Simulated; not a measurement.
## ZnO (zincite, P6_3mc): pressure against volume, fitted and tested on a withheld row

System: ZnO (zincite, P6_3mc), 2 O and 2 Zn in the cell. From the study “ZnO (zincite, P6_3mc): zone-centre modes under pressure”.

Method: DFT PBE, scalar-relativistic, plane waves, PAW; PAW set soft_1. Settings shared by all rows: cutoff 420 eV. Only the zone centre was solved, so an instability at another wavevector cannot show here.

Each row is one cell with its response, relaxed at fixed volume as far as symmetry leaves anything free; energies are extrapolated to zero smearing, and E0 is that at rest; the axis is the Cartesian z axis of the cell; shape and atoms are relaxed in each cell where symmetry leaves them free.

The table, with one value held back:

```csv
volume (Å³/atom),pressure (GPa)
11.098,17.19
11.345,12.96
11.591,9.17
11.838,5.77
12.085,2.73
12.208,1.33
12.331,0.00
12.578,-2.45
12.824,-4.65
13.071,?
```

Fit the rows given and predict the pressure at volume = 13.071 Å³/atom.

**Law.** The bulk modulus is B = −dP/d ln V, and it changes with volume, so the pressure is fitted as a parabola in u = ln(V/12.208). In symbols, P = c0 + c1 u + c2 u², with pressure in GPa.

**Fit.** Least squares on 9 rows gives c0 = 1.3054, c1 = -135.926 and c2 = 318.345.

```
volume (Å³/atom)          u  computed     fit  computed − fit
          11.098  -0.095327     17.19  17.156           0.034
          11.345  -0.073314     12.96  12.982          -0.022
          11.591  -0.051863      9.17   9.211          -0.041
          11.838  -0.030777      5.77   5.790          -0.020
          12.085  -0.010126      2.73   2.714           0.016
          12.208          0      1.33   1.305           0.025
          12.331   0.010025      0.00  -0.025           0.025
          12.578   0.029858     -2.45  -2.469           0.019
          12.824   0.049227     -4.65  -4.614          -0.036
```

At V = 12.208, where u = 0, the slope gives B = −dP/d ln V = 136 GPa. The fit crosses zero pressure at u = 0.00983, V = 12.33 Å³/atom.

**Prediction.** At volume = 13.071 Å³/atom, u = 0.068305, so the law predicts -6.494 GPa. The computed value is -6.62 GPa, 0.126 below the prediction (1.9 % of it). The row lies beyond the fitted rows, so this is an extrapolation. The miss is 4.6 times the rms residual of the fit, 0.028.

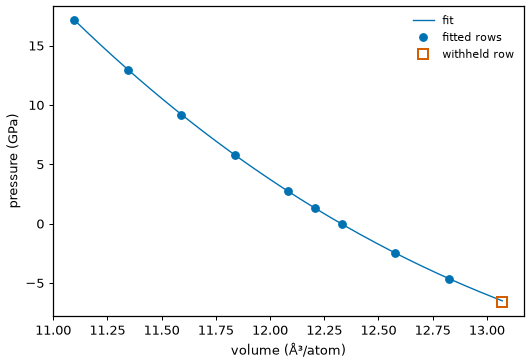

The rows, the fitted law and the withheld row.

Measured cost of this study's runs, whether or not they are used above (PBE, ZnO, 4 atoms, cutoff 420 eV), all on 4 threads of Arm Neoverse V2, shared host:

| run | k-mesh | runs | wall time |
| --- | --- | --- | --- |
| cell relaxation | 9×9×6 | 1 | 11 s |
| cell relaxation | 15×15×10 | 10 | 14 to 17 s each |
| DFPT phonons and Raman tensors | 15×15×10 | 1 | 13 min |
| DFPT phonons | 15×15×10 | 9 | 3.1 to 3.6 min each |

[Logs are printed without paths, hosts, clocks, repeated set-up lines and the standing remarks that a program may print on its own settings, such as how far it seeks lower states.]

[Hosts, paths, dates, database ids (printed as entryN), source tags and the programs' standing remarks are cut or masked in the printed files.]
